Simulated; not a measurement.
# BeHBr (singlet): one geometry, many settings at distance Br1–Be2 = 2.116 Å

What do other methods and options give for BeHBr (singlet) at this geometry, and how long do they take?

Method: the settings change from run to run; program: unnamed code, Gaussian basis.

18 further runs of the same task are left out: 6 for a known fault of the program, 11 that didn't finish, 1 set aside as unsound or not needed.

## Step 1: What is computed

The geometry derives from a PBE0/def2-TZVP stationary point (not a proven minimum). One bond is set to the value named and the two fragments are kept rigid. No spin-orbit coupling is included. The filled d shell of Br may be among the frozen orbitals whatever the setting's name suggests; the logs give the count.

3 atoms, charge 0, spin multiplicity 1.

Atoms are counted from 1 here; the program's logs count them from 0.

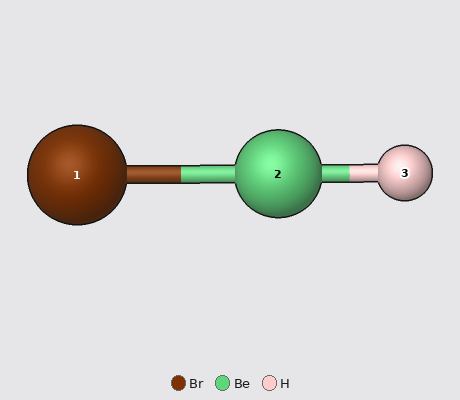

The geometry (bromine brown, beryllium green, hydrogen pink); atoms are numbered from 1 in the order of the file.

Geometry (Å):

```xyz
3

Br    0.00000    0.00000    1.85427
Be    0.00000    0.00000   -0.26173
H     0.00000    0.00000   -1.59253
```

## Step 2: HF/def2-SVPD

Input file in.yaml:

```yaml
crystal:
  periodic: [false, false, false]
  atoms:
    - {symbol: Br, position_ang: [0.000000, 0.000000, 1.854267]}
    - {symbol: Be, position_ang: [0.000000, 0.000000, -0.261733]}
    - {symbol: H, position_ang: [0.000000, 0.000000, -1.592533]}
basis:
  gaussian: {orbitals: def2-SVPD}
magnetization: {spin_polarized: false}
hamiltonian: {xc: hf}
output: {orbitals: {seedname: orbitals}}
```

Launch:

```console
$ dft run in.yaml --threads 1 --pin off --events-out ev --progress --plain --max-ram 2393MiB
```

The log of the run:

```text
Functional definition: HF
  name "HF"
  cite "Fock, Z. Phys. 61, 126 (1930) doi:10.1007/BF01340294"
  parent pbe
  exchange = exact_x
  correlation = 0
626 factors; integrals over basis functions are off by at most 3.7e-4 eV
mean field evaluation 1: about -70404.7734 eV, gradient 1.2e1 eV
mean field evaluation 2: about -70404.8538 eV, gradient 1.3e1 eV
mean field evaluation 4: about -70405.7485 eV, gradient 1.7e0 eV
mean field evaluation 8: about -70405.7658 eV, gradient 6.8e-2 eV
mean field -70405.76587692 eV, -2587.3641732345 hartree, gradient 1.1e-5 eV, S^2 0.000000; 0 other end points of the search recorded, 0 dependent functions left out
reference -70405.76587692 eV, -2587.3641732345 hartree; 20, 20 occupied and 41, 41 virtual orbitals, 626 factors
Total energy: -70405.76587692 eV, -2587.3641732345 hartree
```

It took 0.3 s on 1 thread of Intel Xeon 6975P-C, shared host.

## Step 3: CCSD(T)/x2c-TZVPPall

Changes to in.yaml since step 2:

```diff
@@ -7,5 +7,5 @@
 basis:
-  gaussian: {orbitals: def2-SVPD}
+  gaussian: {orbitals: x2c-TZVPPall}
 magnetization: {spin_polarized: false}
-hamiltonian: {xc: hf}
-output: {orbitals: {seedname: orbitals}}
+hamiltonian: {xc: {name: PBE}}
+correlation: {method: ccsd_t, electrons: outside_noble_gas}
```

Same command.

The log of the run:

```text
Functional definition: PBE
  name "PBE"
  cite "Perdew, Burke & Ernzerhof, Phys. Rev. Lett. 77, 3865 (1996) doi:10.1103/PhysRevLett.77.3865"
  parent pbe
  parameter kappa = 0.804
  parameter beta = 0.06672455060314922
  exchange = pbe_x(kappa = kappa, mu = beta*pi^2/3)
  correlation = pbe_c(beta = beta)
545 factors; integrals over basis functions are off by at most 1.1e-3 eV
mean field evaluation 1: about -71327.8320 eV, gradient 1.5e1 eV
mean field evaluation 2: about -71327.8293 eV, gradient 1.5e1 eV
mean field evaluation 4: about -71328.4296 eV, gradient 7.0e0 eV
mean field evaluation 8: about -71328.5390 eV, gradient 1.3e-1 eV
mean field evaluation 16: about -71328.5390 eV, gradient 4.3e-6 eV
mean field -71328.53901262 eV, -2621.2754604936 hartree, gradient 4.3e-6 eV, S^2 0.000000; 0 other end points of the search recorded, 0 dependent functions left out
15 core orbitals not correlated: weight in the atoms' cores, before any rotation towards them, 1.000 or more for the frozen orbitals, at most 0.000 for the correlated occupied ones
reference -71285.90248778 eV, -2619.7085971057 hartree; 5, 5 occupied and 61, 61 virtual orbitals, 545 factors
second order -5.69869437 eV of doubles, -0.20601212 eV of singles
cycle   1  -6.23789971 eV  change   -3.4e-1 eV  update   5.4e-2
cycle   2  -6.37262315 eV  change   -1.3e-1 eV  update   1.9e-2
cycle   3  -6.41905457 eV  change   -4.6e-2 eV  update   5.8e-3
cycle   4  -6.41871623 eV  change    3.4e-4 eV  update   1.2e-3
cycle   5  -6.41890189 eV  change   -1.9e-4 eV  update   3.9e-4
cycle   6  -6.41895458 eV  change   -5.3e-5 eV  update   1.5e-4
cycle   7  -6.41897447 eV  change   -2.0e-5 eV  update   4.3e-5
cycle   8  -6.41898824 eV  change   -1.4e-5 eV  update   1.1e-5
cycle   9  -6.41898650 eV  change    1.7e-6 eV  update   2.8e-6
perturbative correction -0.22679182 eV, -0.0083344457 hartree
Total energy: -71292.54826610 eV, -2619.9528249543 hartree
Relativity: scalar
```

It took 1.2 s on 1 thread of Intel Xeon 6975P-C, shared host.

From the report: correlation -6.6458 eV; T1 0.018; largest double amplitude 0.03. The orbitals are Kohn-Sham ones, so correlation energy and T1 don't compare with those on Hartree-Fock orbitals.

## Step 4: MRCISD+Q(8,7)/STO-3G

Input file in.yaml:

```yaml
crystal:
  periodic: [false, false, false]
  atoms:
    - {symbol: Br, position_ang: [0.000000, 0.000000, 1.854267]}
    - {symbol: Be, position_ang: [0.000000, 0.000000, -0.261733]}
    - {symbol: H, position_ang: [0.000000, 0.000000, -1.592533]}
basis:
  gaussian: {orbitals: STO-3G}
correlation: {method: fic_mrcisd_q, electrons: all, active_space: {window: {electrons: 8, orbitals: 7}}}
```

The command is unchanged.

The log of the run:

```text
Functional definition: HF
  name "HF"
  cite "Fock, Z. Phys. 61, 126 (1930) doi:10.1007/BF01340294"
  parent pbe
  exchange = exact_x
  correlation = 0
243 factors; integrals over basis functions are off by at most 1.7e-3 eV
mean field evaluation 1: about -69652.7532 eV, gradient 1.3e1 eV
mean field evaluation 2: about -69652.8974 eV, gradient 1.4e1 eV
mean field evaluation 4: about -69654.1617 eV, gradient 8.0e-1 eV
mean field evaluation 8: about -69654.1868 eV, gradient 4.2e-2 eV
a density is far from that of the atoms, so the factors are made again for it
253 factors; integrals over basis functions are off by at most 3.1e-5 eV
mean field evaluation 16: about -69653.8602 eV, gradient 1.5e0 eV
mean field evaluation 32: about -69654.1875 eV, gradient 3.5e-7 eV
mean field -69654.18745992 eV, -2559.7441758480 hartree, gradient 1.8e-6 eV, S^2 0.000000; 1 other end points of the search recorded, 0 dependent functions left out
reference -69654.18745992 eV, -2559.7441758480 hartree; 20, 20 occupied and 4, 4 virtual orbitals, 253 factors
state -69655.07890931 eV, -2559.7769360088 hartree
contracted CI cycle   1: correlation 0.00000000 eV, 0.0000000000 hartree, residual 2.94e0 eV
contracted CI cycle   2: correlation -0.22805237 eV, -0.0083807699 hartree, residual 1.04e0 eV
contracted CI cycle   3: correlation -0.28255370 eV, -0.0103836569 hartree, residual 4.46e-1 eV
contracted CI cycle   4: correlation -0.28593392 eV, -0.0105078776 hartree, residual 1.06e-1 eV
contracted CI cycle   5: correlation -0.28616177 eV, -0.0105162513 hartree, residual 3.23e-2 eV
contracted CI cycle   6: correlation -0.28618277 eV, -0.0105170227 hartree, residual 9.46e-3 eV
contracted CI cycle   7: correlation -0.28618394 eV, -0.0105170658 hartree, residual 2.51e-3 eV
state -69655.07890931 eV, -2559.7769360088 hartree; corrected -69655.37016523 eV, -2559.7876394665 hartree
state -69654.92649562 eV, -2559.7713349091 hartree
contracted CI cycle   1: correlation 0.00000000 eV, 0.0000000000 hartree, residual 4.35e0 eV
contracted CI cycle   2: correlation -0.41843737 eV, -0.0153772896 hartree, residual 1.49e0 eV
contracted CI cycle   3: correlation -0.44185595 eV, -0.0162379066 hartree, residual 2.63e-1 eV
contracted CI cycle   4: correlation -0.44268294 eV, -0.0162682982 hartree, residual 5.96e-2 eV
contracted CI cycle   5: correlation -0.44273019 eV, -0.0162700342 hartree, residual 1.49e-2 eV
contracted CI cycle   6: correlation -0.44273229 eV, -0.0162701114 hartree, residual 2.67e-3 eV
state -69654.92649562 eV, -2559.7713349091 hartree; corrected -69655.37443627 eV, -2559.7877964243 hartree
state -69654.92649562 eV, -2559.7713349091 hartree; corrected -69655.37443627 eV, -2559.7877964243 hartree
WARN: the results are in doubt because another end's mean lies 0.152 eV lower, and its corrected mean 0.004 eV higher
Total energy: -69655.37443627 eV, -2559.7877964243 hartree
In doubt: another end's mean lies 0.152 eV lower, and its corrected mean 0.004 eV higher
```

Wall time 3.1 s (1 thread of Intel Xeon 6975P-C, shared host).

From the report: 321 determinants; active occupations 1.99, 1.99, 1.99, 1.97, 0.03, 0.02, 0.02. Mind the lines of doubt at the end of the log.

## Step 5: CISD/cc-pVTZ-DK

Changes to in.yaml since step 4:

```diff
@@ -7,3 +7,4 @@
 basis:
-  gaussian: {orbitals: STO-3G}
-correlation: {method: fic_mrcisd_q, electrons: all, active_space: {window: {electrons: 8, orbitals: 7}}}
+  gaussian: {orbitals: cc-pVTZ-DK}
+correlation: {active_space: {ras: {orbitals: [5, 0, 67], electrons: 10, max_holes: 2, max_particles: 2}, fixed_orbitals: true}}
+scf: {lower_state_search: full}
```

The command is unchanged.

The log of the run:

```text
Functional definition: HF
  name "HF"
  cite "Fock, Z. Phys. 61, 126 (1930) doi:10.1007/BF01340294"
  parent pbe
  exchange = exact_x
  correlation = 0
533 factors; integrals over basis functions are off by at most 9.9e-4 eV
mean field evaluation 1: about -71285.5189 eV, gradient 1.3e1 eV
mean field evaluation 2: about -71285.5675 eV, gradient 1.3e1 eV
mean field evaluation 4: about -71286.5074 eV, gradient 1.7e0 eV
mean field evaluation 8: about -71286.5239 eV, gradient 7.4e-2 eV
mean field -71286.52393987 eV, -2619.7314350490 hartree, gradient 3.3e-6 eV, S^2 0.000000; 0 other end points of the search recorded, 0 dependent functions left out
reference -71286.52393987 eV, -2619.7314350490 hartree; 20, 20 occupied and 67, 67 virtual orbitals, 533 factors
state -71292.38250326 eV, -2619.9467332824 hartree
Total energy: -71292.38250326 eV, -2619.9467332824 hartree
Relativity: scalar
```

Wall time 2.1 s (1 thread of Intel Xeon 6975P-C, shared host).

From the report: 41,734 determinants.

## Step 6: CASCI(8,4)/STO-3G

Input file in.yaml:

```yaml
crystal:
  periodic: [false, false, false]
  atoms:
    - {symbol: Br, position_ang: [0.000000, 0.000000, 1.854267]}
    - {symbol: Be, position_ang: [0.000000, 0.000000, -0.261733]}
    - {symbol: H, position_ang: [0.000000, 0.000000, -1.592533]}
basis:
  gaussian: {orbitals: STO-3G, fitting: {mean_field: def2-universal-jkfit}}
correlation: {active_space: {window: {electrons: 8, orbitals: 4}, fixed_orbitals: true}}
```

The command is unchanged.

The log of the run:

```text
Functional definition: HF
  name "HF"
  cite "Fock, Z. Phys. 61, 126 (1930) doi:10.1007/BF01340294"
  parent pbe
  exchange = exact_x
  correlation = 0
335 factors; integrals over basis functions are off by at most 1.8e-2 eV
mean field evaluation 1: about -69652.9880 eV, gradient 1.4e1 eV
mean field evaluation 2: about -69654.1347 eV, gradient 2.7e0 eV
mean field evaluation 4: about -69654.1903 eV, gradient 2.6e-2 eV
mean field -69654.19030796 eV, -2559.7442805114 hartree, gradient 5.4e-6 eV, S^2 0.000000; 0 other end points of the search recorded, 0 dependent functions left out
reference -69654.19030796 eV, -2559.7442805114 hartree; 20, 20 occupied and 4, 4 virtual orbitals, 335 factors
state -69654.19030796 eV, -2559.7442805114 hartree
Total energy: -69654.19030796 eV, -2559.7442805114 hartree
```

It took 0.09 s on 1 thread of Intel Xeon 6975P-C, shared host.

From the report: 1 determinant; active occupations 2.00, 2.00, 2.00, 2.00. With so small a space the active step adds no correlation: the energy is the mean field's.

## Step 7: HF/6-31G*

Input file in.yaml:

```yaml
crystal:
  periodic: [false, false, false]
  atoms:
    - {symbol: Br, position_ang: [0.000000, 0.000000, 1.854267]}
    - {symbol: Be, position_ang: [0.000000, 0.000000, -0.261733]}
    - {symbol: H, position_ang: [0.000000, 0.000000, -1.592533]}
basis:
  gaussian: {orbitals: "6-31G*"}
magnetization: {spin_polarized: false}
hamiltonian: {xc: hf}
accuracy: high
output: {forces: true, orbitals: {seedname: orbitals}}
```

Same command.

The log of the run:

```text
Functional definition: HF
  name "HF"
  cite "Fock, Z. Phys. 61, 126 (1930) doi:10.1007/BF01340294"
  parent pbe
  exchange = exact_x
  correlation = 0
862 factors; integrals over basis functions are off by at most 3.7e-9 eV
mean field evaluation 1: about -70405.1826 eV, gradient 1.3e1 eV
mean field evaluation 2: about -70405.2601 eV, gradient 1.4e1 eV
mean field evaluation 4: about -70406.2234 eV, gradient 1.9e0 eV
mean field evaluation 8: about -70406.2371 eV, gradient 4.7e-2 eV
mean field evaluation 16: about -70406.2371 eV, gradient 1.7e-8 eV
mean field -70406.23706695 eV, -2587.3814891490 hartree, gradient 1.7e-8 eV, S^2 0.000000; 0 other end points of the search recorded, 0 dependent functions left out
the calculation of the forces begins
reference -70406.23706695 eV, -2587.3814891490 hartree; 20, 20 occupied and 32, 32 virtual orbitals, 862 factors
Total energy: -70406.23706695 eV, -2587.3814891490 hartree
Atom 0 at     0.000000     0.000000     1.854267 Å, force     0.000000    -0.000000    -1.821647 eV/Å
Atom 1 at     0.000000     0.000000    -0.261733 Å, force     0.000000    -0.000000     1.695204 eV/Å
Atom 2 at     0.000000     0.000000    -1.592533 Å, force    -0.000000     0.000000     0.126443 eV/Å
Dipole moment:     0.000000    -0.000000    -0.325250 e Å
```

It took 0.96 s on 1 thread of Intel Xeon 6975P-C, shared host.

## Step 8: CCSD(T)/aug-cc-pVDZ

Input file in.yaml:

```yaml
crystal:
  periodic: [false, false, false]
  atoms:
    - {symbol: Br, position_ang: [0.000000, 0.000000, 1.854267]}
    - {symbol: Be, position_ang: [0.000000, 0.000000, -0.261733]}
    - {symbol: H, position_ang: [0.000000, 0.000000, -1.592533]}
basis:
  gaussian: {orbitals: aug-cc-pVDZ, fitting: {mean_field: def2-universal-jkfit}}
magnetization: {spin_polarized: false}
hamiltonian: {xc: {name: r2SCAN}}
correlation: {method: ccsd_t, electrons: outside_noble_gas, diis_vectors: 1}
output: {forces: true}
```

Launched as before.

The log of the run:

```text
Functional definition: r2SCAN
  name "r2SCAN"
  cite "Furness, Kaplan, Ning, Perdew & Sun, J. Phys. Chem. Lett. 11, 8208 (2020) doi:10.1021/acs.jpclett.0c02405"
  cite "Furness, Kaplan, Ning, Perdew & Sun, J. Phys. Chem. Lett. 11, 9248 (2020) doi:10.1021/acs.jpclett.0c03077"
  parent r2scan
  parameter k0 = 0.174
  parameter k1 = 0.065
  parameter a1 = 4.9479
  exchange = r2scan_x(k0 = k0, k1 = k1, a1 = a1)
  correlation = r2scan_c
335 factors; integrals over basis functions are off by at most 5.0e-1 eV
mean field evaluation 1: about -70463.1764 eV, gradient 1.2e1 eV
mean field evaluation 2: about -70463.1742 eV, gradient 1.2e1 eV
mean field evaluation 4: about -70463.7016 eV, gradient 3.2e0 eV
mean field evaluation 8: about -70463.7388 eV, gradient 1.6e-2 eV
mean field -70463.73879061 eV, -2589.4946385175 hartree, gradient 2.6e-6 eV, S^2 0.000000; 0 other end points of the search recorded, 0 dependent functions left out
15 core orbitals not correlated: weight in the atoms' cores, before any rotation towards them, 1.000 or more for the frozen orbitals, at most 0.000 for the correlated occupied ones
reference -70413.74785793 eV, -2587.6575056264 hartree; 5, 5 occupied and 48, 48 virtual orbitals, 335 factors
second order -4.52816548 eV of doubles, -0.08864530 eV of singles
cycle   1  -4.95979632 eV  change   -3.5e-1 eV  update   5.3e-2
cycle   2  -5.07634659 eV  change   -1.2e-1 eV  update   1.6e-2
cycle   3  -5.09298022 eV  change   -1.7e-2 eV  update   6.2e-3
cycle   4  -5.10486036 eV  change   -1.2e-2 eV  update   2.2e-3
cycle   5  -5.10663448 eV  change   -1.8e-3 eV  update   9.5e-4
cycle   6  -5.10801526 eV  change   -1.4e-3 eV  update   3.5e-4
cycle   7  -5.10811983 eV  change   -1.0e-4 eV  update   1.7e-4
cycle   8  -5.10831786 eV  change   -2.0e-4 eV  update   7.0e-5
cycle   9  -5.10832144 eV  change   -3.6e-6 eV  update   3.7e-5
cycle  10  -5.10835072 eV  change   -2.9e-5 eV  update   1.4e-5
cycle  11  -5.10834687 eV  change    3.9e-6 eV  update   8.1e-6
perturbative correction -0.13342056 eV, -0.0049031151 hartree
the calculation of the forces begins
mean field evaluation 16: about -70413.7479 eV, gradient 1.5e1 eV
Total energy: -70418.98962536 eV, -2587.8501370265 hartree
Atom 0 at     0.000000     0.000000     1.854267 Å, force     0.000000    -0.000000    -1.675692 eV/Å
Atom 1 at     0.000000     0.000000    -0.261733 Å, force     0.000000     0.000000     1.694286 eV/Å
Atom 2 at     0.000000     0.000000    -1.592533 Å, force    -0.000000    -0.000000    -0.018594 eV/Å
Dipole moment:    -0.000000    -0.000000    -0.197115 e Å
```

It took 3.6 s on 1 thread of Intel Xeon 6975P-C, shared host.

From the report: correlation -5.2418 eV; T1 0.011; largest double amplitude 0.03. The orbitals are Kohn-Sham ones, so correlation energy and T1 don't compare with those on Hartree-Fock orbitals.

## Step 9: CCSD(T) on RHF/pcseg-2

Input file in.yaml:

```yaml
crystal:
  periodic: [false, false, false]
  atoms:
    - {symbol: Br, position_ang: [0.000000, 0.000000, 1.854267]}
    - {symbol: Be, position_ang: [0.000000, 0.000000, -0.261733]}
    - {symbol: H, position_ang: [0.000000, 0.000000, -1.592533]}
basis:
  gaussian: {orbitals: pcseg-2}
magnetization: {spin_polarized: false}
correlation: {method: ccsd_t, electrons: outside_noble_gas, diis_vectors: 4}
accuracy: high
```

The command is unchanged.

The log of the run:

```text
Functional definition: HF
  name "HF"
  cite "Fock, Z. Phys. 61, 126 (1930) doi:10.1007/BF01340294"
  parent pbe
  exchange = exact_x
  correlation = 0
1025 factors; integrals over basis functions are off by at most 4.8e-9 eV
mean field evaluation 1: about -70414.1111 eV, gradient 1.3e1 eV
mean field evaluation 2: about -70414.2354 eV, gradient 1.4e1 eV
mean field evaluation 4: about -70415.2316 eV, gradient 1.7e0 eV
mean field evaluation 8: about -70415.2465 eV, gradient 6.0e-2 eV
mean field evaluation 16: about -70415.2466 eV, gradient 2.9e-8 eV
mean field -70415.24656047 eV, -2587.7125819291 hartree, gradient 2.9e-8 eV, S^2 0.000000; 0 other end points of the search recorded, 0 dependent functions left out
15 core orbitals not correlated: weight in the atoms' cores, before any rotation towards them, 1.000 or more for the frozen orbitals, at most 0.000 for the correlated occupied ones
reference -70415.24656047 eV, -2587.7125819291 hartree; 5, 5 occupied and 52, 52 virtual orbitals, 1025 factors
second order -5.50910529 eV of doubles, -0.00000000 eV of singles
cycle   1  -5.96995786 eV  change   -4.6e-1 eV  update   5.0e-2
cycle   2  -6.12683068 eV  change   -1.6e-1 eV  update   1.5e-2
cycle   3  -6.14515081 eV  change   -1.8e-2 eV  update   6.2e-3
cycle   4  -6.14262408 eV  change    2.5e-3 eV  update   1.9e-3
cycle   5  -6.14231996 eV  change    3.0e-4 eV  update   5.7e-4
cycle   6  -6.14220466 eV  change    1.2e-4 eV  update   1.5e-4
cycle   7  -6.14225111 eV  change   -4.6e-5 eV  update   4.7e-5
cycle   8  -6.14227543 eV  change   -2.4e-5 eV  update   1.8e-5
cycle   9  -6.14228981 eV  change   -1.4e-5 eV  update   5.9e-6
cycle  10  -6.14229071 eV  change   -9.1e-7 eV  update   1.8e-6
cycle  11  -6.14229039 eV  change    3.2e-7 eV  update   5.2e-7
cycle  12  -6.14229007 eV  change    3.2e-7 eV  update   1.7e-7
cycle  13  -6.14228998 eV  change    9.2e-8 eV  update   5.3e-8
cycle  14  -6.14228994 eV  change    3.5e-8 eV  update   2.5e-8
cycle  15  -6.14228996 eV  change   -1.3e-8 eV  update   1.7e-8
cycle  16  -6.14228989 eV  change    6.5e-8 eV  update   6.9e-8
cycle  17  -6.14228990 eV  change   -5.7e-9 eV  update   1.8e-8
cycle  18  -6.14228989 eV  change    3.5e-9 eV  update   4.7e-9
cycle  19  -6.14228989 eV  change  -1.9e-10 eV  update   1.4e-9
cycle  20  -6.14228989 eV  change  -1.2e-10 eV  update  4.7e-10
perturbative correction -0.20924808 eV, -0.0076897250 hartree
Total energy: -70421.59809844 eV, -2587.9459966442 hartree
```

Wall time 1.4 s (1 thread of Intel Xeon 6975P-C, shared host).

From the report: correlation -6.3515 eV; T1 0.009; largest double amplitude 0.04.

## Step 10: HF/pcseg-2

Changes to in.yaml since step 9:

```diff
@@ -9,3 +9,3 @@
 magnetization: {spin_polarized: false}
-correlation: {method: ccsd_t, electrons: outside_noble_gas, diis_vectors: 4}
-accuracy: high
+hamiltonian: {xc: hf}
+output: {orbitals: {seedname: orbitals}}
```

Same command.

The log of the run:

```text
Functional definition: HF
  name "HF"
  cite "Fock, Z. Phys. 61, 126 (1930) doi:10.1007/BF01340294"
  parent pbe
  exchange = exact_x
  correlation = 0
677 factors; their error is unknown
mean field evaluation 1: about -70412.8404 eV, gradient 1.3e1 eV
mean field evaluation 2: about -70413.6571 eV, gradient 5.8e0 eV
mean field evaluation 4: about -70413.7574 eV, gradient 3.2e-1 eV
mean field evaluation 8: about -70415.2460 eV, gradient 1.2e-5 eV
mean field -70415.24595351 eV, -2587.7125596236 hartree, gradient 1.2e-5 eV, S^2 0.000000; 0 other end points of the search recorded, 0 dependent functions left out
reference -70415.24595351 eV, -2587.7125596236 hartree; 20, 20 occupied and 52, 52 virtual orbitals, 677 factors
Total energy: -70415.24595351 eV, -2587.7125596236 hartree
```

It took 0.24 s on 1 thread of Intel Xeon 6975P-C, shared host.

## Step 11: The runs in one table

 † marks a result that the program doubts.

```tsv
level	correlated	functions	energy (eV)	time
HF/def2-SVPD		61	-70405.7659	0.3 s
CCSD(T)/x2c-TZVPPall (on PBE orbitals)	outside noble gas	81	-71292.5483	1.2 s
MRCISD+Q(8,7)/STO-3G †	all	24	-69655.3744	3.1 s
CISD/cc-pVTZ-DK	outside noble gas	87	-71292.3825	2.1 s
CASCI(8,4)/STO-3G		24	-69654.1903	0.09 s
HF/6-31G*		52	-70406.2371	0.96 s
CCSD(T)/aug-cc-pVDZ (on r2SCAN orbitals)	outside noble gas	68	-70418.9896	3.6 s
CCSD(T) on RHF/pcseg-2	outside noble gas	72	-70421.5981	1.4 s
HF/pcseg-2		72	-70415.2460	0.24 s
```

## Step 12: Results

```
quantity                                            value
    runs                                                9
quickest                        CASCI(8,4)/STO-3G, 0.09 s
 slowest  CCSD(T)/aug-cc-pVDZ (on r2SCAN orbitals), 3.6 s
```

What this shows: Total energies in different bases, with other cores or another treatment of relativity can't be set against each other. CCSD(T)/aug-cc-pVDZ (on r2SCAN orbitals) took 40 times as long as CASCI(8,4)/STO-3G; the jobs differ in more than the method.
